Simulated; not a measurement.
## Single-point calculation, with input and output: C$_{2}$H$_{3}$ClSi

C$_{2}$H$_{3}$ClSi, computed with RKS wB97M-V/def2-TZVPP.

The geometry is a minimum found at another level. The geometry comes from this level: PBE0-D4/def2-TZVP.

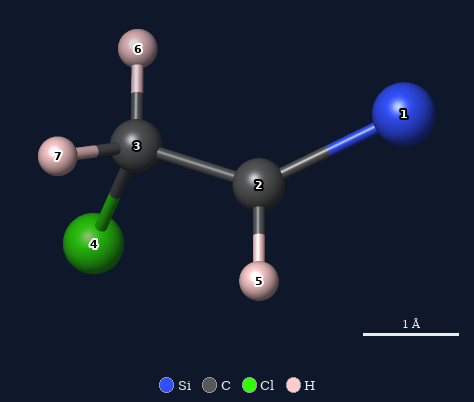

Figure 1. The structure as given in the input (ball-and-stick view, seen at a tilt; atoms are numbered from 1 in the order of the input).

The input:
```yaml
crystal:
  periodic: [false, false, false]
  atoms:
    - {symbol: Si, position_ang: [-1.878735, 1.455527, -0.025758]}
    - {symbol: C, position_ang: [-0.483194, 0.542470, -0.400759]}
    - {symbol: C, position_ang: [0.455691, -0.297043, 0.374898]}
    - {symbol: Cl, position_ang: [0.431358, -2.024502, -0.164973]}
    - {symbol: H, position_ang: [-0.240183, 0.624032, -1.470227]}
    - {symbol: H, position_ang: [0.223637, -0.319673, 1.438275]}
    - {symbol: H, position_ang: [1.491427, 0.019200, 0.248543]}
basis:
  gaussian: {orbitals: def2-TZVPP}
hamiltonian: {xc: {name: wB97M-V}}
```

Launched with:
```bash
dft run in.yaml --threads 2 --pin off --events-out ev --progress --plain --max-ram 4352MiB
```

Log:
```
Functional definition: wB97M-V
  name "wB97M-V"
  cite "Mardirossian & Head-Gordon, J. Chem. Phys. 144, 214110 (2016) doi:10.1063/1.4952647"
  cite "Becke, J. Chem. Phys. 107, 8554 (1997) doi:10.1063/1.475007"
  cite "Vydrov & Van Voorhis, J. Chem. Phys. 133, 244103 (2010) doi:10.1063/1.3521275"
  # Of w^i u^j: cxij and so on, Table III.
  parameter omega = 0.3/bohr
  parameter cx = 0.15
  parameter cx01 = 1.007
  parameter cx10 = 0.259
  parameter css00 = 0.443
  parameter css04 = -1.437
  parameter css10 = -4.535
  parameter css20 = -3.390
  parameter css43 = 4.278
  parameter cos00 = 1.000
  parameter cos10 = 1.358
  parameter cos20 = 2.924
  parameter cos21 = -8.812
  parameter cos60 = -1.390
  parameter cos61 = 9.142
  parameter b = 6.0
  parameter c = 0.01
  gx(w, u) = 1 - cx + cx01*u + cx10*w
  gss(w, u) = css00 + css04*u^4 + css10*w + css20*w^2 + css43*w^4*u^3
  gos(w, u) = cos00 + cos10*w + (cos20 + cos21*u)*w^2 + (cos60 + cos61*u)*w^6
  exchange = spin_sum(e_x_unif_sr(omega)*gx(b97_w, b97_u_x)) + cx*exact_x_sr(omega) + exact_x_lr(omega)
  correlation = spin_sum(e_c_pw_mod_same_spin*gss(b97_w, b97_u_same))
      + integral(e_c_pw_mod_opposite_spin*gos(b97_w_opposite, b97_u_opposite)) + vv10(b, c)
1138 factors; their error is unknown
232 factors; integrals over basis functions are off by at most 2.5e-5 eV
mean field evaluation 1: about -22513.7146 eV, gradient 5.0e1 eV
mean field evaluation 2: about -22510.6537 eV, gradient 5.9e1 eV
mean field evaluation 4: about -22520.0449 eV, gradient 2.0e0 eV
mean field evaluation 8: about -22520.0638 eV, gradient 8.3e-2 eV
mean field evaluation 16: about -22520.0730 eV, gradient 3.4e-4 eV
mean field -22520.07302255 eV, -827.5974189251 hartree, gradient 2.6e-5 eV, S^2 0.000000; 0 other end points of the search recorded, 0 dependent functions left out
reference -22520.07306457 eV, -827.5974204692 hartree; 23, 23 occupied and 165, 165 virtual orbitals, 1138 factors
Total energy: -22520.07306457 eV, -827.5974204692 hartree
```

Key numbers:

- outcome: converged
- total energy: −22520.0731 eV
- SCF solution under orbital rotations: stable
- hardware: 2 threads of Arm Neoverse N1, 23 GiB of memory available, shared host
- wall time: 17 s (CPU time 33 s)
- peak memory: 0.4 GiB
